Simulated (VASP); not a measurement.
# Shielding tensors and field gradients of CaCl2

Aim: NMR shielding tensors and field gradients of CaCl2. The cell is of the rutile type, one of the forms listed for this formula. The start is a computed cell from the Materials Project.

Method: LDA; plane waves and PAW (Ca_sv, Cl), in the first sound run; inputs show where later runs differ, in VASP 6.6.1.

### Step 1. Starting point

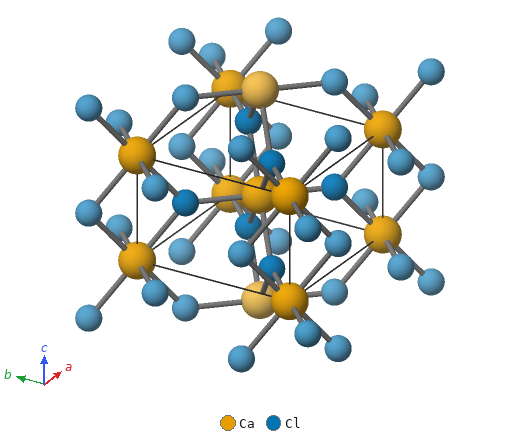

The cell as given, from a free direction (calcium orange, chlorine blue). Some periodic images of atoms are drawn too.

Coordinates:

```
Ca Cl
1.0
     6.40524    0.00000    0.00000
     0.00000    6.40524    0.00000
     0.00000    0.00000    4.18433
Ca Cl
2 4
Direct
  0.00000 0.00000 0.00000
  0.50000 0.50000 0.50000
  0.19680 0.80320 0.50000
  0.30320 0.30320 0.00000
  0.80320 0.19680 0.50000
  0.69680 0.69680 0.00000
```

### Step 2. Ground state

A ground-state run shows first whether the cell has a gap, which the response steps need; its size sets how fine their mesh has to be.

INCAR

```
SYSTEM = CaCl2
PREC = Accurate
ENCUT = 400
EDIFF = 1E-07
NELM = 100
ISMEAR = 0
SIGMA = 0.01
LREAL = .FALSE.
ALGO = Normal
GGA = CA
NBANDS = 30
LORBIT = 11
LWAVE = .FALSE.
LCHARG = .FALSE.
KPAR = 2
```

POSCAR

```
CaCl2
1.0
    6.4052384500      0.0000000000      0.0000000000
    0.0000000000      6.4052384500      0.0000000000
    0.0000000000      0.0000000000      4.1843254500
Ca Cl
2 4
Direct
    0.0000000000      0.0000000000      0.0000000000
    0.5000000000      0.5000000000      0.5000000000
    0.1967961300      0.8032038700      0.5000000000
    0.3032038700      0.3032038700      0.0000000000
    0.8032038700      0.1967961300      0.5000000000
    0.6967961300      0.6967961300      0.0000000000
```

KPOINTS

```
Automatic mesh
0
Gamma
3 3 5
0 0 0
```

Potentials, in the order of the species: Ca_sv and Cl (PBE family, release 64).

Command:

```
> mpirun -np 2 vasp_std
```

Log:

```text
[banner, memory and clock lines left out]
running    2 mpi-ranks, on    1 nodes
 distrk:  each k-point on    1 cores,    2 groups
 distr:  one band on    1 cores,    1 groups

 POSCAR found type information on POSCAR CaCl
 POSCAR found :  2 types and       6 ions
|                                                                             |
|               ----> ADVICE to this user running VASP <----                  |
|                                                                             |
|     You enforced a specific xc type in the INCAR file but a different       |
|     [... a line on the potential file left out ...]
|     I HOPE YOU KNOW WHAT YOU ARE DOING!                                     |
|                                                                             |

 LDA part: xc-table for (Slater(with rela. corr.)+CA(PZ))
 , standard interpolation
 POSCAR, INCAR and KPOINTS ok, starting setup
 FFT: planning ... GRIDC
 FFT: planning ... GRID_SOFT
 FFT: planning ... GRID
 WAVECAR not read
 entering main loop
       N       E                     dE             d eps       ncg     rms          rms(c)
DAV:   1     0.393974288555E+03    0.39397E+03   -0.19274E+04   540   0.118E+03
DAV:   2     0.449814508811E+01   -0.38948E+03   -0.37667E+03   726   0.325E+02
DAV:   3    -0.273113222229E+02   -0.31809E+02   -0.31693E+02   794   0.894E+01
DAV:   4    -0.285220264021E+02   -0.12107E+01   -0.12092E+01   864   0.168E+01
DAV:   5    -0.285701988382E+02   -0.48172E-01   -0.48162E-01   770   0.240E+00    0.627E+00
DAV:   6    -0.281781883183E+02    0.39201E+00   -0.10609E+00   688   0.408E+00    0.379E+00
DAV:   7    -0.281401164335E+02    0.38072E-01   -0.29553E-01   766   0.242E+00    0.138E+00
DAV:   8    -0.281401947814E+02   -0.78348E-04   -0.36412E-02   744   0.106E+00    0.191E-01
DAV:   9    -0.281406317736E+02   -0.43699E-03   -0.32613E-03   818   0.285E-01    0.954E-02
DAV:  10    -0.281408197392E+02   -0.18797E-03   -0.36166E-04   840   0.828E-02    0.157E-02
DAV:  11    -0.281408251324E+02   -0.53932E-05   -0.27844E-05   708   0.326E-02    0.799E-03
DAV:  12    -0.281408257423E+02   -0.60991E-06   -0.43689E-06   952   0.101E-02    0.333E-03
DAV:  13    -0.281408258717E+02   -0.12941E-06   -0.56443E-07   664   0.462E-03    0.998E-04
DAV:  14    -0.281408259056E+02   -0.33958E-07   -0.51780E-08   432   0.137E-03
   1 F= -.28140826E+02 E0= -.28140826E+02  d E =-.217795E-33
```

Wall time 25 s (2 MPI ranks of AMD EPYC 7R43, shared host); peak memory 0.3 GiB; 47 s of CPU time.

Lines that name or quote the potential files are left out of all logs, and their timing lines are given in words.

From OUTCAR (step 2):

```text
ion  position               nearest neighbor table
   1  0.000  0.000  0.000-   4 2.75   6 2.75   5 2.75   3 2.75   3 2.75   5 2.75
   2  0.500  0.500  0.500-   3 2.75   5 2.75   4 2.75   6 2.75   4 2.75   6 2.75
   3  0.197  0.803  0.500-   2 2.75   1 2.75   1 2.75
   4  0.303  0.303  0.000-   1 2.75   2 2.75   2 2.75
   5  0.803  0.197  0.500-   2 2.75   1 2.75   1 2.75
   6  0.697  0.697  0.000-   1 2.75   2 2.75   2 2.75

  LATTYP: Found a simple tetragonal cell.
 ALAT       =     6.4052384500
 C/A-ratio  =     0.6532661481

 Subroutine GETGRP returns: Found 16 space group operations
 (whereof  8 operations were pure point group operations)

The static configuration has the point symmetry D_2h.
 The point group associated with its full space group is D_4h.

 Found      9 irreducible k-points:

   k-points           NKPTS =      9   k-points in BZ     NKDIM =      9   number of bands    NBANDS=     30

   dimension x,y,z NGX =    42 NGY =   42 NGZ =   28
   dimension x,y,z NGXF=    84 NGYF=   84 NGZF=   56

   ENCUT  =  400.0 eV  29.40 Ry    5.42 a.u.  10.45 10.45  6.82*2*pi/ulx,y,z

   NELECT =      48.0000    total number of electrons

 k-points in reciprocal lattice and weights: Automatic mesh
   0.00000000  0.00000000  0.00000000       0.022
   0.33333333  0.00000000  0.00000000       0.089
   0.33333333  0.33333333  0.00000000       0.089
   0.00000000  0.00000000  0.20000000       0.044
   0.33333333  0.00000000  0.20000000       0.178
   0.33333333  0.33333333  0.20000000       0.178
   0.00000000  0.00000000  0.40000000       0.044
   0.33333333  0.00000000  0.40000000       0.178
   0.33333333  0.33333333  0.40000000       0.178

 average (electrostatic) potential at core
       1 -47.6142       2 -47.6142       3 -94.0085       4 -94.0085       5 -94.0085
       6 -94.0085

 E-fermi :  -0.6806

 k-point     1 :       0.0000    0.0000    0.0000
  band No.  band energies     occupation
    ...
     20      -1.9967      2.00000
     21      -1.2615      2.00000
     22      -1.0178      2.00000
     23      -1.0178      2.00000
     24      -0.7634      2.00000
     25       4.2959      0.00000
     26       4.3329      0.00000
     27       4.8674      0.00000
     28       5.2855      0.00000
     29       5.2978      0.00000
    ...

 k-point     2 :       0.3333    0.0000    0.0000
  band No.  band energies     occupation
    ...
     20      -1.7702      2.00000
     21      -1.6020      2.00000
     22      -1.4340      2.00000
     23      -1.1205      2.00000
     24      -0.9528      2.00000
     25       4.5703      0.00000
     26       4.7018      0.00000
     27       5.3303      0.00000
     28       5.4662      0.00000
     29       5.5135      0.00000
    ...

 k-point     3 :       0.3333    0.3333    0.0000
  band No.  band energies     occupation
    ...
     20      -1.7017      2.00000
     21      -1.5771      2.00000
     22      -1.5290      2.00000
     23      -1.2936      2.00000
     24      -1.1098      2.00000
     25       4.5739      0.00000
     26       4.7395      0.00000
     27       5.3300      0.00000
     28       5.4662      0.00000
     29       5.5105      0.00000
    ...

  Total       -2.7512929     -2.7512929     -3.2607007      0.0000000      0.0000000      0.0000000
  in kB      -25.6774180    -25.6774180    -30.4316474      0.0000000      0.0000000      0.0000000
  external PRESSURE =     -27.2621612 kB  Pullay stress =       0.0000000 kB

  energy-cutoff  :      400.00
  volume of cell :      171.67
      direct lattice vectors                 reciprocal lattice vectors
     6.405238450  0.000000000  0.000000000     0.156122213  0.000000000  0.000000000
     0.000000000  6.405238450  0.000000000     0.000000000  0.156122213  0.000000000
     0.000000000  0.000000000  4.184325450     0.000000000  0.000000000  0.238987147

 POSITION                                       TOTAL-FORCE (eV/Angst)
 -----------------------------------------------------------------------------------
      0.00000      0.00000      0.00000         0.000000      0.000000      0.000000
      3.20262      3.20262      2.09216         0.000000      0.000000      0.000000
      1.26053      5.14471      2.09216        -0.052631      0.052631      0.000000
      1.94209      1.94209      0.00000         0.052631      0.052631      0.000000
      5.14471      1.26053      2.09216         0.052631     -0.052631     -0.000000
      4.46315      4.46315      0.00000        -0.052631     -0.052631     -0.000000
 -----------------------------------------------------------------------------------
    total drift:                               -0.000000      0.000000     -0.000000

  FREE ENERGIE OF THE ION-ELECTRON SYSTEM (eV)
  ---------------------------------------------------
  free  energy   TOTEN  =       -28.1408259056 eV

  energy  without entropy=      -28.1408259056  energy(sigma->0) =      -28.14082591

 total charge
# of ion       s       p       d       tot
------------------------------------------
    1        2.026   5.846   0.216   8.088
    2        2.026   5.846   0.216   8.088
    3        1.574   3.520   0.000   5.094
    4        1.574   3.520   0.000   5.094
    5        1.574   3.520   0.000   5.094
    6        1.574   3.520   0.000   5.094
--------------------------------------------------
tot         10.346  25.773   0.433  36.551

[... 3 further parts left out ...]
```

The gap is read on the k-mesh alone, so it is an upper bound where the band edges lie off the mesh. The PAW data sets were made with PBE, though LDA sets exist; this is a small mismatch.

A gap read on the k-mesh alone can miss the band edges.

This step gave:

```
free energy (TOTEN)            : -28.14 eV
Fermi energy                   : -0.6806 eV
pressure                       : -2.726 GPa
gap on the k-mesh              : 5.059 eV
least direct gap on the k-mesh : 5.059 eV
```

The cell has a gap of 5.06 eV on this mesh and a pressure of -2.7 GPa, which holds the misfit of the given cell and coordinates with this functional, and any error of cutoff, mesh and data sets. Forces of up to 0.074 eV/Å remain in these settings, with PBE data sets under LDA.

(Part 1 of 3 ends here.)

[Lines on the potential files, build, host, timing and source positions are cut from VASP's logs without a mark.]

[Logs are printed without paths, hosts, clocks, repeated set-up lines and the standing remarks that a program may print on its own settings, such as how far it seeks lower states.]

[Hosts, paths, dates, database ids (printed as entryN), source tags and the programs' standing remarks are cut or masked in the printed files.]
